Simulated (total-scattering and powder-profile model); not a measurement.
# Which structure has these distances?

The pair distribution function below belongs to Ge. It was computed for X-rays, with data up to Q = 27 Å⁻¹. What is the structure, and how long is the edge of its cell?

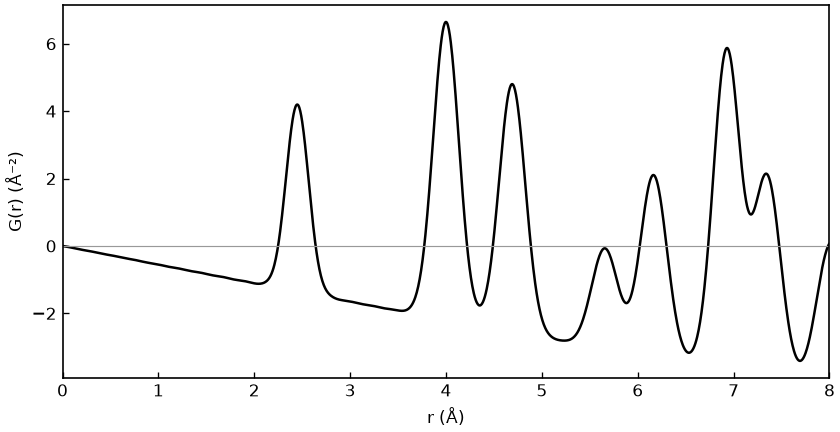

**Solution.** The first three peaks stand at 2.45 Å, 4.00 Å and 4.69 Å, in the ratio 1 : 1.63 : 1.91. That ratio, 1 : √(8/3) : √(11/3), fits the diamond structure, in which each atom has four neighbours. The edge is a = 4r₁/√3 = 5.66 Å; the structure of Ge used for the curve has 5.658 Å.
